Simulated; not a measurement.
# Light absorbed by a sheet of GeF₄

A sheet of GeF₄, a = 3.844 Å in the plane. Its cell was built from a single layer of SnF₄, with all Sn replaced by Ge. The response was computed with PBE, from independent transitions between the bands, on a mesh of 14 × 14 × 1 k-points, with Gaussian lines of 0.17 eV full width. The curve is for a free sheet in a vacuum, with light falling on it at a right angle.

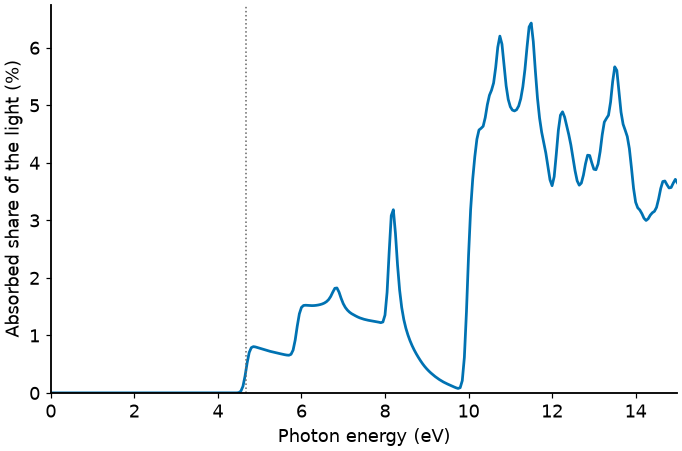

The dotted line marks the smallest vertical gap on the mesh, 4.68 eV. In the range drawn absorption is strongest at 11.5 eV, where the sheet takes up 6.4 % of the light. The first maximum lies at 4.9 eV with 0.8 %.

Small bumps, above all near the onset, can be left over from the k-mesh. The attraction between electron and hole, which binds excitons especially strongly in sheets, is left out. Local fields are left out too. The smallest gap of all, 4.35 eV on the mesh, is indirect; the weak absorption that sets in there needs phonons and is missing here. PBE as a rule gives too small a gap, which the missing attraction, strong in sheets, offsets in part. Whether the sheet is stable in this form isn't tested.

The run (SCF and optical response, PBE, GeF4, 5 atoms, k-mesh 10×10×1, cutoff 420 eV, dense mesh 14×14×1) took 19 s on 4 threads of Intel Xeon Platinum 8375C at 2.90GHz (Ice Lake), shared host.
